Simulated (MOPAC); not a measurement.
# RM1 run of CHFO (formyl fluoride)

Aim: the adiabatic ionisation energy of CHFO (formyl fluoride) at RM1, from 2 runs. 

The results are computed with MOPAC 23.2.5.

12 further runs of the same task are left out: 12 set aside as unsound or not needed.

**Measured values to compare with.**

NIST CCCBDB quotes, for the gas: dipole moment 2.02 D.

Active Thermochemical Tables quotes, for the gas at 298.15 K: heat of formation -91.4 kcal/mol.

The runs below are set against these values where they give the same quantity.

## 1. Starting point

CHFO: 4 atoms, total charge 0, spin state singlet. As SMILES, `O=CF`. All atoms were displaced at random from a relaxed shape. The run starts from this shape.

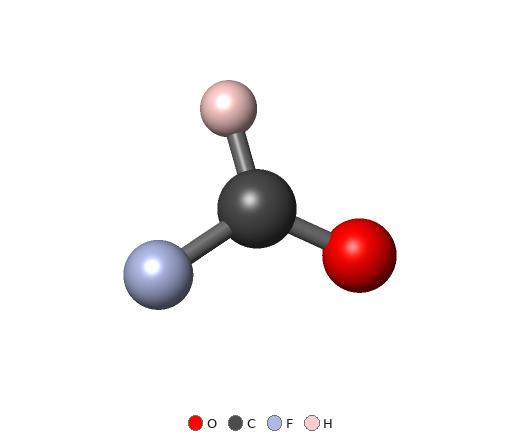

Viewed from a chosen angle; oxygen red, carbon dark grey, fluorine light blue, hydrogen pink.

## 2. A structure relaxation at RM1

The input, mol.mop:

```
RM1 CYCLES=300 PRECISE MULLIK GNORM=0.05 DISP AUX(PRECISION=6) T=10M THREADS=1
job CHFO

O     -0.905446     0.209350     0.841584
C     -0.041699     0.062075     0.013551
F      0.588218    -1.089509    -0.179485
H      0.356277     0.814639    -0.688029
```

Run with:

```sh
$ mopac mol.mop
```

mol.out, cut to the lines that bear on the results:

```text
MOPAC v23.2.5
RM1 CALCULATION RESULTS
[...]
 *  GNORM      - EXIT WHEN GRADIENT NORM DROPS BELOW 0.050
[...]
           Empirical Formula: C H O F  =     4 atoms
      MOLECULAR POINT GROUP   :   Cs
[...]
 CYCLE:     1 TIME:   0.000 TIME LEFT: 10.00M  GRAD.:    45.044 HEAT: -84.93778
[...]
 CYCLE:    12 TIME:   0.000 TIME LEFT: 10.00M  GRAD.:     0.004 HEAT: -86.74905
[...]
     SCF FIELD WAS ACHIEVED
[...]
                              SUM =        -86.74905 KCAL/MOL = FINAL HEAT OF FORMATION
          TOTAL ENERGY            =       -943.29759 EV
          ELECTRONIC ENERGY       =      -1805.43244 EV
          CORE-CORE REPULSION     =        862.13485 EV
          COSMO AREA              =         68.95 SQUARE ANGSTROMS
          COSMO VOLUME            =         50.39 CUBIC ANGSTROMS
          GRADIENT NORM           =          0.00418          =       0.00209 PER ATOM
          IONIZATION POTENTIAL    =         12.174209 EV
          HOMO LUMO ENERGIES (EV) =        -12.174  0.488
          NO. OF FILLED LEVELS    =          9
          MOLECULAR WEIGHT        =         48.0167         POINT GROUP:  Cs
[...]
                             CARTESIAN COORDINATES
   1    O       -0.885167923     0.169832433     0.836157951
   2    C       -0.024756418     0.093922835    -0.015729773
   3    F        0.558287744    -1.092076770    -0.147920932
   4    H        0.346942755     0.873292563    -0.702369415
           Empirical Formula: C H O F  =     4 atoms
      MOLECULAR POINT GROUP   :   Cs
[...]
              NET ATOMIC CHARGES AND DIPOLE CONTRIBUTIONS
  ATOM NO.   TYPE          CHARGE      No. of ELECS.   s-Pop       p-Pop
    1          O          -0.301960        6.3020     1.90773     4.39423
    2          C           0.380180        3.6198     1.20426     2.41556
    3          F          -0.210244        7.2102     1.91443     5.29582
    4          H           0.132024        0.8680     0.86798
 DIPOLE           X         Y         Z       TOTAL
 POINT-CHG.     0.895     1.582    -1.537     2.380
 HYBRID         0.272    -0.152    -0.219     0.381
 SUM            1.167     1.430    -1.756     2.548
[...]
 * JOB ENDED NORMALLY *
[...]
```

Wall time 0.04 s (1 thread of Arm Neoverse N1, shared host).

The path in brief:

```tsv
step	energy from the first frame kept (eV)	largest force (eV/Å)
0	0.0000	1.4338
1	-0.0261	1.7160
2	-0.0653	0.6086
3	-0.0702	0.9409
4	-0.0752	0.3945
5	-0.0774	0.1826
6	-0.0781	0.0958
7	-0.0784	0.0463
8	-0.0785	0.0135
9	-0.0785	0.0036
10	-0.0785	0.0017
11	-0.0785	0.0001
```

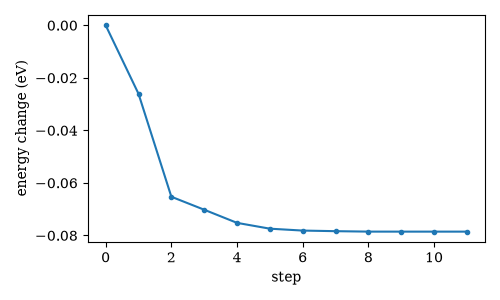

Energy along the run.

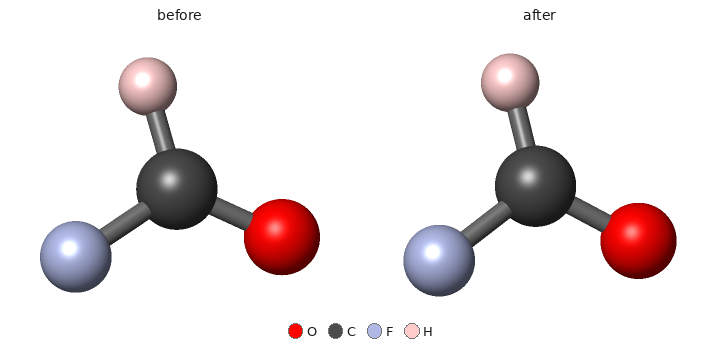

Before and after, at one scale.

After the run. Bond lengths: O1–C2 1.213 Å, C2–F3 1.328 Å, C2–H4 1.103 Å. Angles: O1–C2–F3 115.9°, O1–C2–H4 129.2°, F3–C2–H4 114.9°.

## 3. The doublet cation: a structure relaxation at RM1

The input, input.mop:

```
DOUBLET CHARGE=1 CYCLES=300 GNORM=0.05 DISP RM1 AUX(PRECISION=6) THREADS=1
CHFO

O     -0.885168 +1     0.169832 +1     0.836158 +1
C     -0.024756 +1     0.093923 +1    -0.015730 +1
F      0.558288 +1    -1.092077 +1    -0.147921 +1
H      0.346943 +1     0.873293 +1    -0.702369 +1
```

Run with:

```sh
$ mopac input.mop
```

input.out, cut to the lines that bear on the results:

```text
MOPAC v23.2.5
RM1 CALCULATION RESULTS
[...]
 *  GNORM      - EXIT WHEN GRADIENT NORM DROPS BELOW 0.050
[...]
           Empirical Formula: C H O F  =     4 atoms
      MOLECULAR POINT GROUP   :   Cs
[...]
 CYCLE:     1 TIME:   0.000 TIME LEFT:  2.00D  GRAD.:   160.906 HEAT:  180.0893
[...]
 CYCLE:    32 TIME:   0.000 TIME LEFT:  2.00D  GRAD.:     0.072 HEAT:  175.5335
[...]
     SCF FIELD WAS ACHIEVED
[...]
                              SUM =        175.53350 KCAL/MOL = FINAL HEAT OF FORMATION
          TOTAL ENERGY            =       -931.92394 EV
          ELECTRONIC ENERGY       =      -1787.15084 EV
          CORE-CORE REPULSION     =        855.22690 EV
          COSMO AREA              =         69.53 SQUARE ANGSTROMS
          COSMO VOLUME            =         50.85 CUBIC ANGSTROMS
          GRADIENT NORM           =          0.07165          =       0.03583 PER ATOM
          IONIZATION POTENTIAL    =         22.281095 EV
          ALPHA SOMO LUMO (EV)    =        -22.281 -8.465
          BETA  SOMO LUMO (EV)    =        -22.298-10.415
          NO. OF ALPHA ELECTRONS  =          9
          NO. OF BETA  ELECTRONS  =          8
          MOLECULAR WEIGHT        =         48.0167         POINT GROUP:  Cs
[...]
                             CARTESIAN COORDINATES
   1    O       -0.899264759     0.180035168     0.846778234
   2    C        0.007071513     0.067412268    -0.037959267
   3    F        0.555205481    -1.098170016    -0.142496802
   4    H        0.306619507     0.950611958    -0.691494819
           Empirical Formula: C H O F  =     4 atoms
      MOLECULAR POINT GROUP   :   Cs
[...]
              NET ATOMIC CHARGES AND DIPOLE CONTRIBUTIONS
  ATOM NO.   TYPE          CHARGE      No. of ELECS.   s-Pop       p-Pop
    1          O           0.217051        5.7829     1.92872     3.85423
    2          C           0.471688        3.5283     1.25812     2.27020
    3          F           0.001080        6.9989     1.90675     5.09217
    4          H           0.310181        0.6898     0.68982
 DIPOLE           X         Y         Z       TOTAL
 POINT-CHG.    -0.117     3.373    -1.203     3.583
 HYBRID         0.145    -0.300    -0.031     0.334
 SUM            0.028     3.073    -1.234     3.312
[...]
                    (S**2)  =    0.758152
[...]
 * JOB ENDED NORMALLY *
[...]
```

It took 0.06 s on 1 thread of Arm Neoverse N1, shared host.

Steps, from the record of the run:

```tsv
step	energy from the first frame kept (eV)	largest force (eV/Å)
0	0.0000	5.3092
2	-0.1812	0.4478
4	-0.1903	0.2529
6	-0.1968	0.1352
8	-0.1975	0.0286
10	-0.1976	0.0037
12	-0.1976	0.0028
14	-0.1976	0.0024
16	-0.1976	0.0030
18	-0.1976	0.0025
20	-0.1976	0.0025
22	-0.1976	0.0025
24	-0.1976	0.0025
26	-0.1976	0.0026
28	-0.1976	0.0026
30	-0.1976	0.0025
31	-0.1976	0.0025
```

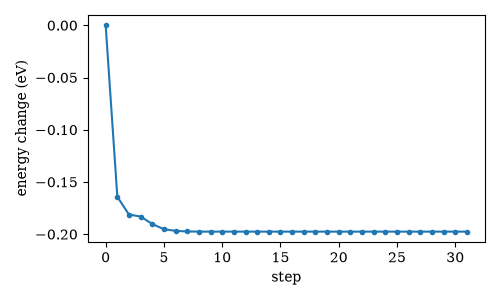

Energy along the run.

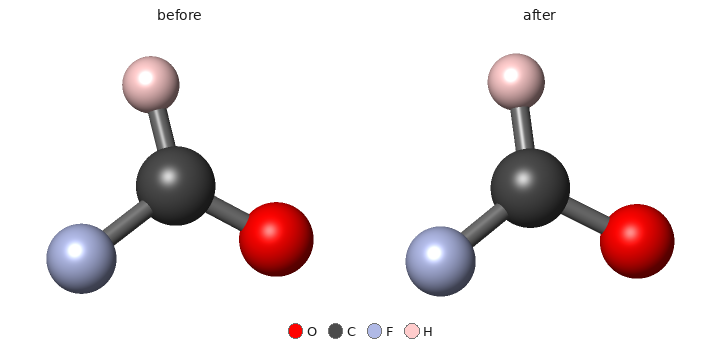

Before and after, at one scale.

After the run. Bond lengths: O1–C2 1.272 Å, C2–F3 1.292 Å, C2–H4 1.139 Å. Angles: O1–C2–F3 116.0°, O1–C2–H4 121.2°, F3–C2–H4 122.8°.

## 4. What came out

At RM1:

| quantity | value |
| --- | --- |
| run 1, RM1: total energy at the end | -34.66555 Eh |
| run 1, RM1: dipole moment | 2.55 D |
| run 1, RM1: HOMO energy | -12.17 eV |
| run 1, RM1: LUMO energy | 0.49 eV |
| run 1, RM1: HOMO–LUMO gap | 12.66 eV |
| run 1, RM1: heat of formation | -86.7 kcal/mol |
| doublet cation: total energy at the end | -34.24757 Eh |
| doublet cation: HOMO energy (over α and β) | -22.28 eV |
| doublet cation: heat of formation | 175.5 kcal/mol |
| doublet cation: ⟨S²⟩ | 0.758 |
| adiabatic ionisation energy (to the doublet cation, no zero-point term) | 11.374 eV |

What this shows: The adiabatic ionisation energy (to the doublet cation, no zero-point term) is 11.37 eV (1097 kJ/mol). The optimisation (run 1, RM1) took 11 steps and changed the energy by -0.079 eV. Mulliken charges (run 1, RM1) run from -0.34 on O1 to +0.37 on C2. The measured dipole moment is 2.02 D (NIST CCCBDB); the computed value is 0.53 D (26 %) too high. The measured heat of formation at 298 K is -91.4 kcal/mol (Active Thermochemical Tables); the method is off by +4.7 kcal/mol. The optimisation (doublet cation) took 31 steps and changed the energy by -0.198 eV.
